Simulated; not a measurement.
# The substitutional impurity Hf_Sn in SnO2 (P4_2/mnm) at charge 0

Wanted: the geometry of Hf_Sn at charge 0 in SnO2 (P4_2/mnm), and the states that it brings. We take a cell of 72 host atoms with 1 Sn taken out and 1 Hf put in.

Program: an electronic-structure code. Level of theory: plane-wave PAW DFT, r2SCAN; relaxation and single points of a defect supercell. Results are calculated unless marked as measured.

### 1. The starting structure

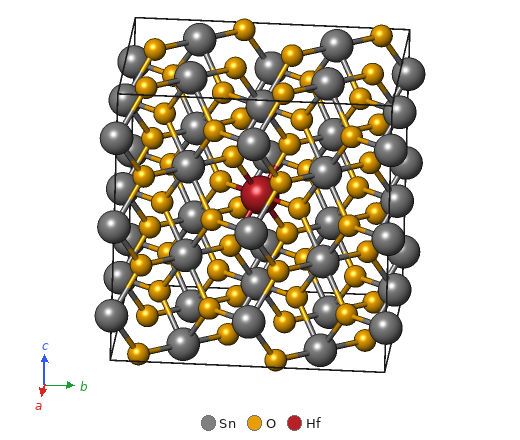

Start, viewed slightly off an axis; tin grey, oxygen orange, hafnium red. Some periodic images of atoms are drawn too.

The cell holds 72 atoms: 23 Sn, 48 O and 1 Hf. Its edges and angles: a = 9.516 Å, b = 9.516 Å, c = 9.602 Å, α = 90.0°, β = 90.0°, γ = 90.0°. It derives from SnO2 (space group P4_2/mnm). Nearest the centre at fractional (0.500, 0.500, 0.667): Hf68 at 0.00 Å, O71 at 2.06 Å, O18 at 2.06 Å, O28 at 2.07 Å, O45 at 2.07 Å, O34 at 2.07 Å, O51 at 2.07 Å, Sn62 at 3.20 Å.

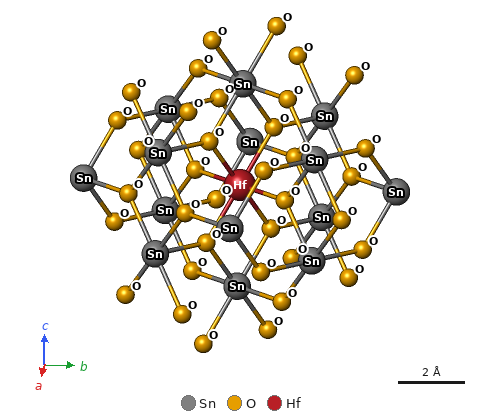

The atoms within 5 Å of the centre.

Coordinates:

```xyz
72
Lattice="9.5155 0.0000 0.0000 0.0000 9.5155 0.0000 0.0000 0.0000 9.6020" Properties=species:S:1:pos:R:3 pbc="T T T"
Sn    2.3789    2.3789    1.6003
Sn    0.0000    0.0000    0.0000
O     0.9233    3.8345    1.6003
O     3.8345    0.9233    1.6003
O     1.4556    1.4556    0.0000
O     3.3022    3.3022    0.0000
Sn    2.3789    2.3789    4.8010
Sn    0.0000    0.0000    3.2007
O     0.9233    3.8345    4.8010
O     3.8345    0.9233    4.8010
O     1.4556    1.4556    3.2007
O     3.3022    3.3022    3.2007
Sn    2.3789    2.3789    8.0017
Sn    0.0000    0.0000    6.4014
O     0.9233    3.8345    8.0017
O     3.8345    0.9233    8.0017
O     1.4556    1.4556    6.4014
O     3.3022    3.3022    6.4014
Sn    2.3789    7.1366    1.6003
Sn    0.0000    4.7578    0.0000
O     0.9233    8.5922    1.6003
O     3.8345    5.6810    1.6003
O     1.4556    6.2134    0.0000
O     3.3022    8.0599    0.0000
Sn    2.3789    7.1366    4.8010
Sn    0.0000    4.7578    3.2007
O     0.9233    8.5922    4.8010
O     3.8345    5.6810    4.8010
O     1.4556    6.2134    3.2007
O     3.3022    8.0599    3.2007
Sn    2.3789    7.1366    8.0017
Sn    0.0000    4.7578    6.4014
O     0.9233    8.5922    8.0017
O     3.8345    5.6810    8.0017
O     1.4556    6.2134    6.4014
O     3.3022    8.0599    6.4014
Sn    7.1366    2.3789    1.6003
Sn    4.7578    0.0000    0.0000
O     5.6810    3.8345    1.6003
O     8.5922    0.9233    1.6003
O     6.2134    1.4556    0.0000
O     8.0599    3.3022    0.0000
Sn    7.1366    2.3789    4.8010
Sn    4.7578    0.0000    3.2007
O     5.6810    3.8345    4.8010
O     8.5922    0.9233    4.8010
O     6.2134    1.4556    3.2007
O     8.0599    3.3022    3.2007
Sn    7.1366    2.3789    8.0017
Sn    4.7578    0.0000    6.4014
O     5.6810    3.8345    8.0017
O     8.5922    0.9233    8.0017
O     6.2134    1.4556    6.4014
O     8.0599    3.3022    6.4014
Sn    7.1366    7.1366    1.6003
Sn    4.7578    4.7578    0.0000
O     5.6810    8.5922    1.6003
O     8.5922    5.6810    1.6003
O     6.2134    6.2134    0.0000
O     8.0599    8.0599    0.0000
Sn    7.1366    7.1366    4.8010
Sn    4.7578    4.7578    3.2007
O     5.6810    8.5922    4.8010
O     8.5922    5.6810    4.8010
O     6.2134    6.2134    3.2007
O     8.0599    8.0599    3.2007
Sn    7.1366    7.1366    8.0017
Hf    4.7578    4.7578    6.4014
O     5.6810    8.5922    8.0017
O     8.5922    5.6810    8.0017
O     6.2134    6.2134    6.4014
O     8.0599    8.0599    6.4014
```

Known beforehand: the electronic dielectric constant, (4.60, 4.60, 4.91), and the static one, (13.48, 13.48, 10.42), from a response run on this crystal (DFPT, PBEsol) at that run's own cell.

The cell's shortest repeat is 9.5 Å.

### 2. Relaxing the atoms, r2SCAN

Each atom starts 0.05 Å or so off its site in a random direction: a symmetric start keeps its symmetry, and would miss off-centre moves and Jahn–Teller distortions. Forces are taken at one point at (¼, ¼, ¼).

q0.relax/input.yaml reads:

```yaml
crystal:
  lattice:
    - [4.75775154, 0.0, 0.0]
    - [0.0, 4.75775154, 0.0]
    - [0.0, 0.0, 3.20068146]
  atoms:
    - { symbol: Sn, position: [0.5, 0.5, 0.5] }
    - { symbol: Sn, position: [0.0, 0.0, 0.0] }
    - { symbol: O, position: [0.19405723, 0.80594277, 0.5] }
    - { symbol: O, position: [0.80594277, 0.19405723, 0.5] }
    - { symbol: O, position: [0.30594277, 0.30594277, 0.0] }
    - { symbol: O, position: [0.69405723, 0.69405723, 0.0] }
  supercell: [2, 2, 3]
  defects: [{ substitution: { at: 67, symbol: Hf } }]
basis:
  ecutwfc: 500
  xc_grid: 2
hamiltonian:
  xc: r2scan
  pseudopotentials: { kind: paw, paw: { folder: soft_1 } }
kpoints:
  mp_grid: { grid: [1, 1, 1], shift: [0.25, 0.25, 0.25] }
scf:
  occupations: { method: fixed }
  max_iter: 60
output:
  forces: true
  charged_corrections: { epsilon: [4.6, 4.6, 4.91], static_epsilon: [13.48, 13.48, 10.42] }
relax:
  f_tol: 0.02
  max_steps: 80
  random_displacement: { amplitude: 0.05, seed: 861 }
checkpoint:
  write: "../q0.relax.run"
  compress: false
  write_wavefunctions: true
  write_every: 100000
```

Command:

```console
> dft run input.yaml --threads 4 --pin off --max-ram 15073MiB --backend cpu --events-out ev --progress --plain --runs-dir out
```

Numbers of over 12 decimals in the logs are rounded to 6 here.

The log of the run:

```text
[... repeated set-up lines and file paths are left out, and long positions are rounded to six places ...]
Engine: dft, aarch64-unknown-linux-gnu
Pseudopotentials: kind: paw
Pseudopotential: Sn, paw, valence charge 14, recommended cutoff 500 eV (meta_gga), soft_1/Sn.paw
Pseudopotential: O, paw, valence charge 6, recommended cutoff 500 eV (meta_gga), soft_1/O.paw
Pseudopotential: Hf, paw, valence charge 26, recommended cutoff 500 eV (meta_gga), soft_1/Hf.paw
Functional definition: r2SCAN
  parameter k0 = 0.174
  parameter k1 = 0.065
  parameter a1 = 4.9479
  exchange = r2scan_x(k0 = k0, k1 = k1, a1 = a1)
  correlation = r2scan_c
Crystal: 72 atoms, lattice volume = 869.415 Å³
Basis set: ecut = 500 eV, 22119 PW (Γ), exchange–correlation on 144×144×144 points (8 copies of the dense FFT grid, shifted against one another)
Bands: 390, of which v1, the nominal top of the filled ones, is band 318 counted from 1 (317 counted from 0)
Symmetry: 1 space group operations
k-points: 1
Non-local potential: Sn, projectors of the file, l = 0: 2, l = 1: 2, l = 2: 2, l = 3: 1
Non-local potential: O, projectors of the file, l = 0: 2, l = 1: 2, l = 2: 1
Non-local potential: Hf, projectors of the file, l = 0: 3, l = 1: 2, l = 2: 2, l = 3: 3
PAW form: soft (Blöchl's): semilocal exchange-correlation on the pseudo side does not see the compensation charge
PAW frozen core: Sn, regenerated for the run's functional (the file was generated under x = pbe(κ = 0.804, μ = 0.219515), c = pbe(β = 0.066725))
PAW frozen core: O, regenerated for the run's functional (the file was generated under x = pbe(κ = 0.804, μ = 0.219515), c = pbe(β = 0.066725))
PAW frozen core: Hf, regenerated for the run's functional (the file was generated under x = pbe(κ = 0.804, μ = 0.219515), c = pbe(β = 0.066725))
PAW one-centre angular grid: Sn, 590 points (default); XC on 160 Gauss nodes
PAW one-centre angular grid: O, 302 points (default); XC on 160 Gauss nodes
PAW one-centre angular grid: Hf, 974 points (default); XC on 224 Gauss nodes
Initial density: superposition of atomic densities (chi_scale 0.1, normalization cell, long waves kept (reshape's long-wave potential 0.45 eV rms))
Initial wavefunctions: pseudopotential atomic-orbital guess
Functional: x = r2scan, c = r2scan; τ floored in thin density (d = 2e-4 eV/Å³)
SCF iter   1: F=—  HF=-181939.943054 eV  |F-HF|=—  |Δ(HF+E_count)|=         —  Δρ=8.61e-2  dr2=7.33e1  dr2_τ=6.34e0  ethr=3.10e-3  ⟨swp⟩=4.0  Hψ=1245  notcnv=0  defer=69
preconditioner: auto → Resta (q_TF=auto, 2.590 Å⁻¹)  ε∞=3.3  [insulator: Δε(μ)=0.533 eV  Ē_g=20.639 eV  n_scr=250 (ndim 8)  ℏωp=31.6 eV  f_vac=0.000  ε∞_Penn≈3.3]
SCF iter   2: F=—  HF=-181929.003147 eV  |F-HF|=—  |Δ(HF+E_count)|=    1.09e1  Δρ=4.14e-2  dr2=1.07e1  dr2_τ=9.73e-1  ethr=3.10e-3  ⟨swp⟩=3.0  Hψ=751  notcnv=0  defer=70
SCF iter   3: F=—  HF=-181930.065287 eV  |F-HF|=—  |Δ(HF+E_count)|=    1.06e0  Δρ=1.77e-2  dr2=1.87e0  dr2_τ=2.57e-1  ethr=1.68e-3  ⟨swp⟩=2.0  Hψ=508  notcnv=0  defer=69
SCF iter   4: F=—  HF=-181929.713910 eV  |F-HF|=—  |Δ(HF+E_count)|=   3.51e-1  Δρ=6.78e-3  dr2=2.43e-1  dr2_τ=2.59e-2  ethr=2.94e-4  ⟨swp⟩=5.0  Hψ=766  notcnv=0  defer=69
SCF iter   5: F=—  HF=-181929.795472 eV  |F-HF|=—  |Δ(HF+E_count)|=   8.16e-2  Δρ=1.85e-3  dr2=1.93e-2  dr2_τ=3.55e-3  ethr=3.82e-5  ⟨swp⟩=2.0  Hψ=644  notcnv=0  defer=70
SCF iter   6: F=—  HF=-181929.795699 eV  |F-HF|=—  |Δ(HF+E_count)|=   2.27e-4  Δρ=6.78e-4  dr2=3.08e-3  dr2_τ=4.39e-4  ethr=3.04e-6  ⟨swp⟩=2.0  Hψ=644  notcnv=0  defer=70
SCF iter   7: F=—  HF=-181929.796474 eV  |F-HF|=—  |Δ(HF+E_count)|=   7.75e-4  Δρ=1.96e-4  dr2=2.22e-4  dr2_τ=2.75e-5  ethr=4.85e-7  ⟨swp⟩=2.0  Hψ=710  notcnv=0  defer=69
SCF iter   8: F=—  HF=-181929.796678 eV  |F-HF|=—  |Δ(HF+E_count)|=   2.04e-4  Δρ=7.81e-5  dr2=4.42e-5  dr2_τ=5.54e-6  ethr=3.49e-8  ⟨swp⟩=2.0  Hψ=642  notcnv=0  defer=69
SCF iter   9: F=—  HF=-181929.796677 eV  |F-HF|=—  |Δ(HF+E_count)|=   4.03e-7  Δρ=4.40e-5  dr2=1.38e-5  dr2_τ=2.28e-6  ethr=1.57e-9  ⟨swp⟩=5.0  Hψ=1427  notcnv=0
SCF iter  10: F=-181929.796674 eV  HF=-181929.796675 eV  |F-HF|=4.07e-7  |Δ(HF+E_count)|=   2.35e-6  Δρ=1.11e-5  dr2=8.01e-7  dr2_τ=1.37e-7  ethr=1.57e-9  ⟨swp⟩=4.0  Hψ=1173  notcnv=0
SCF 1 converged in 10 iterations: F = -181929.796674 eV  dr2 = 8.01e-7
  greatest PAW one-centre occupation: 0.999 electrons in one spin orbital (limit 2), on the Hf atom at site 67 (counted from 0), in its partial waves of l = 3
relax step   1: F+E_penalty+E_count = -181929.79667436 eV  Δ(F+E_penalty+E_count) = +0.000e0 eV  max|allowed force component| = 2.027e0 eV/Å  Δτ_max = 0.0000 Å  (10 SCF iters, dr2 threshold 1.00e-5 eV, accepted)
[... the SCF cycles and remarks between the steps are left out from here to the last step ...]
relax step   2: F+E_penalty+E_count = -181931.07351261 eV  Δ(F+E_penalty+E_count) = -1.277e0 eV  max|allowed force component| = 7.181e-1 eV/Å  Δτ_max = 0.0901 Å  (7 SCF iters, dr2 threshold 1.00e-4 eV, accepted)
relax step   3: F+E_penalty+E_count = -181931.37764681 eV  Δ(F+E_penalty+E_count) = -3.041e-1 eV  max|allowed force component| = 7.153e-2 eV/Å  Δτ_max = 0.0531 Å  (6 SCF iters, dr2 threshold 3.22e-5 eV, accepted)
SCF iter   1: F=—  HF=-181931.377103 eV  |F-HF|=—  |Δ(HF+E_count)|=         —  Δρ=7.41e-4  dr2=2.47e-3  dr2_τ=2.12e-2  ethr=4.90e-6  ⟨swp⟩=5.0  Hψ=759  notcnv=0  defer=70
SCF iter   2: F=—  HF=-181931.378790 eV  |F-HF|=—  |Δ(HF+E_count)|=   1.69e-3  Δρ=3.49e-4  dr2=5.27e-4  dr2_τ=3.82e-5  ethr=3.88e-7  ⟨swp⟩=2.0  Hψ=743  notcnv=0  defer=70
SCF iter   3: F=—  HF=-181931.378846 eV  |F-HF|=—  |Δ(HF+E_count)|=   5.61e-5  Δρ=1.08e-4  dr2=7.25e-5  dr2_τ=9.70e-6  ethr=8.28e-8  ⟨swp⟩=2.0  Hψ=640  notcnv=0  defer=69
SCF iter   4: F=—  HF=-181931.379979 eV  |F-HF|=—  |Δ(HF+E_count)|=   1.13e-3  Δρ=5.35e-5  dr2=1.85e-5  dr2_τ=2.32e-6  ethr=1.14e-8  ⟨swp⟩=2.0  Hψ=640  notcnv=0  defer=68
SCF iter   5: F=—  HF=-181931.379979 eV  |F-HF|=—  |Δ(HF+E_count)|=   8.10e-8  Δρ=1.05e-5  dr2=1.02e-6  dr2_τ=1.07e-7  ethr=2.91e-9  ⟨swp⟩=2.0  Hψ=640  notcnv=0  defer=68
SCF iter   6: F=—  HF=-181931.379979 eV  |F-HF|=—  |Δ(HF+E_count)|=   1.46e-7  Δρ=5.48e-6  dr2=1.84e-7  dr2_τ=2.68e-8  ethr=1.60e-10  ⟨swp⟩=3.0  Hψ=647  notcnv=0  defer=68
SCF iter   7: F=-181931.379979 eV  HF=-181931.379979 eV  |F-HF|=1.46e-8  |Δ(HF+E_count)|=   1.18e-8  Δρ=2.46e-6  dr2=3.18e-8  dr2_τ=3.92e-9  ethr=1.57e-11  ⟨swp⟩=5.0  Hψ=1353  notcnv=0
SCF 4 converged in 7 iterations: F = -181931.379979 eV  dr2 = 3.18e-8
relax step   4: F+E_penalty+E_count = -181931.37997884 eV  Δ(F+E_penalty+E_count) = -2.332e-3 eV  max|allowed force component| = 5.767e-3 eV/Å  Δτ_max = 0.0064 Å  (7 SCF iters, accepted)
NSCF: frozen V_eff on 1 k-points
the band table was solved once a step of the walk had ended and its energy, with any forces and stress, was formed, with the checks that follow a solve (1700 applications of the Hamiltonian). They found nothing against the state; [...]
iter 1 solved again at ethr=5.03e-12 eV; its pass at ethr=3.10e-3 eV (dr2=3.20e-8 eV) is discarded
SCF iter   1: F=—  HF=-181931.379979 eV  |F-HF|=—  |Δ(HF+E_count)|=         —  Δρ=2.46e-6  dr2=3.18e-8  dr2_τ=3.92e-9  ethr=5.03e-12  ⟨swp⟩=2.0  Hψ=1248  notcnv=0
SCF iter   2: F=-181931.379979 eV  HF=-181931.379979 eV  |F-HF|=7.01e-9  |Δ(HF+E_count)|=   1.80e-8  Δρ=1.43e-6  dr2=1.17e-8  dr2_τ=7.90e-10  ethr=5.01e-12  ⟨swp⟩=4.0  Hψ=1203  notcnv=0
SCF 5 converged in 2 iterations: F = -181931.379979 eV  dr2 = 1.17e-8
NSCF: frozen V_eff on 1 k-points
the band table was solved once a step of the walk had ended and its energy, with any forces and stress, was formed, with the checks that follow a solve (1228 applications of the Hamiltonian). They found nothing against the state; [...]
SCF converged after 2 iterations
Free energy (F): -181931.379979 eV
Harris-Foulkes:  -181931.379979 eV  (|F-HF|=7.01e-9)
Internal energy: -181931.379979 eV  (E = F + TS)
E sigma→0 (E₀):  -181931.379979 eV
Fermi energy:    8.877701 eV
--- Per-component energies (eV) ---
  E_band       = -1990.610339
  E_kinetic    = 12491.892530
  E_local      = -45366.834221  (includes V_loc(G=0)·N_el)
  E_nonlocal   = 5892.095864
  E_hartree    = 20869.539248
  E_xc         = -6292.590842
  E_vxc        = -7107.849430  (∫ρ·V_xc dr)
  E_paw        = -116848.196768  (= ΣΔE_a)
  E_vpaw       = -10081.179583  (= ΣTr[D̂ρ^β])
  E_aug_tail   = 0.014669  (compensation charges beyond the density's cutoff)
  E_vtau       = 442.170381  (kinetic-family band-sum trace: ∫τ·v_τ [+ j·A + Jᵃ·Aᵃ] dr)
  E_ewald      = -52693.001227
  E_core_change = 15.700768  (= ΣΔE_core)
  E_smearing   = -0.000000  (= −TS)
  E_closure    = -0.000000  (closes the sum)
  Σ components = -181931.379979   (vs F -181931.379979, Δ=0.00e0)
--- Forces (eV/Å), atoms counted from 1 ---
  atom   1  Sn    -0.00244874    -0.00272005    -0.00153967
  atom   2  Sn     0.00042869     0.00579157     0.00003043
  [... 15 atoms left out ...]
  atom  18  O      0.00180519     0.00041367     0.00149120
  [... 9 atoms left out ...]
  atom  28  O      0.00090117     0.00202063    -0.00419115
  [... 5 atoms left out ...]
  atom  34  O     -0.00250150    -0.00036486     0.00349859
  [... 10 atoms left out ...]
  atom  45  O      0.00285777     0.00033343    -0.00404557
  [... 5 atoms left out ...]
  atom  51  O      0.00128880    -0.00069054     0.00414345
  [... 1 atom left out ...]
  atom  53  O      0.00029370     0.00118934    -0.00054558
  [... 2 atoms left out ...]
  atom  56  Sn    -0.00152281    -0.00300835    -0.00251604
  [... 5 atoms left out ...]
  atom  62  Sn    -0.00204426    -0.00455905     0.00379763
  [... 5 atoms left out ...]
  atom  68  Hf    -0.00095153     0.00018558    -0.00016772
  [... 2 atoms left out ...]
  atom  71  O     -0.00061842    -0.00164286    -0.00085815
  [... 1 atom left out ...]
  max |Σ_I F_I| component: 1.85e-3 eV/Å
--- Band table (eV) ---
  k-point 0: bands = ["-52.9484", "-21.1235", "-21.0674", "-20.9999", [... 382 left out ...] "20.8073", "20.8126", "21.0155", "21.0342"]
--- Relaxed structure (4 steps of the walk, 4 accepted, 0 SCFs on fresh bases) ---
  F+E_penalty+E_count = -181931.37997884 eV   max|allowed force component| = 5.767e-3 eV/Å
  atoms:
    - { symbol: Sn, position: [0.250526, 0.251139, 0.166754] }
    - { symbol: Sn, position: [9.918533419349915e-5, 0.000668, 0.000252] }
    [... 15 atoms left out ...]
    - { symbol: O, position: [0.345652, 0.346358, 0.666698] }
    [... 9 atoms left out ...]
    - { symbol: O, position: [0.402388, 0.598516, 0.498818] }
    [... 5 atoms left out ...]
    - { symbol: O, position: [0.402312, 0.598429, 0.834640] }
    [... 10 atoms left out ...]
    - { symbol: O, position: [0.597865, 0.402981, 0.498807] }
    [... 5 atoms left out ...]
    - { symbol: O, position: [0.597743, 0.402846, 0.834636] }
    [... 1 atom left out ...]
    - { symbol: O, position: [0.652915, 0.153933, 0.666722] }
    [... 2 atoms left out ...]
    - { symbol: Sn, position: [0.500095, 0.500709, 0.000711] }
    [... 5 atoms left out ...]
    - { symbol: Sn, position: [0.500085, 0.500716, 0.332729] }
    [... 5 atoms left out ...]
    - { symbol: Hf, position: [0.500088, 0.500682, 0.666723] }
    [... 2 atoms left out ...]
    - { symbol: O, position: [0.654475, 0.655071, 0.666748] }
    [... 1 atom left out ...]
```

It took 2.9 min on 4 threads of Arm Neoverse V1, shared host; peak memory 2.9 GiB; 11 min of CPU time.

Relaxation path:

```
step  energy less that of the first step (eV)  largest force component (eV/Å)
   1                                   0.0000                          2.0271
   2                                  -1.2768                          0.7181
   3                                  -1.5810                          0.0715
   4                                  -1.5833                          0.0058
```

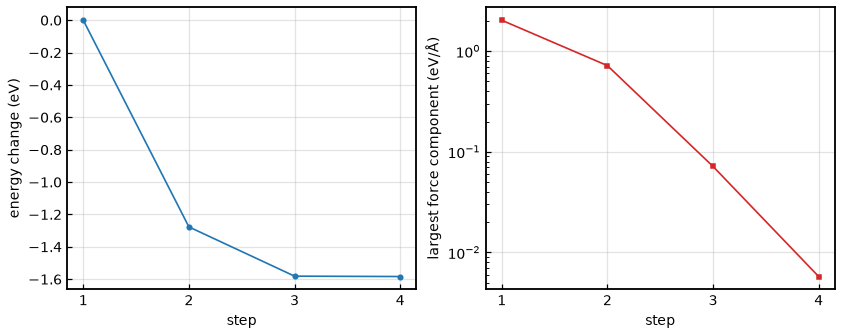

Energy and largest force along the relaxation.

The atoms that moved most (Å, from the sites as typed, ahead of the random displacement, the mean shift of all atoms taken out):

```
atom      dx      dy      dz  length
 O18  -0.014  -0.013   0.000   0.019
 O71   0.013   0.013   0.000   0.019
 O28  -0.006   0.008  -0.012   0.016
 O34  -0.007   0.007   0.012   0.015
 O51   0.006  -0.008   0.012   0.015
 O45   0.007  -0.006  -0.012   0.015
 O17  -0.009  -0.010   0.000   0.014
 O72   0.010   0.010   0.000   0.014
```

The largest force component ends at 0.0058 eV/Å, within the tolerance of 0.02 eV/Å. The energy fell by 1.58 eV, counted from the randomly displaced start.

Neighbours of Hf68 at the end:

```
atom  distance (Å)
 O18         2.077
 O71         2.078
 O45         2.081
 O51         2.081
 O28         2.081
 O34         2.081
Sn56         3.207
Sn62         3.207
```

[end of part 1 of 2]

[Logs are printed without paths, hosts, clocks, repeated set-up lines and the standing remarks that a program may print on its own settings, such as how far it seeks lower states.]

[Hosts, paths, dates, database ids (printed as entryN), source tags and the programs' standing remarks are cut or masked in the printed files.]

[A defect's name tells the site on which it was built; relaxed atoms can leave that site.]

[For some hosts the program warned that the k-mesh of the response run may be too coarse for force constants and the static dielectric constant; such warnings are not shown here.]
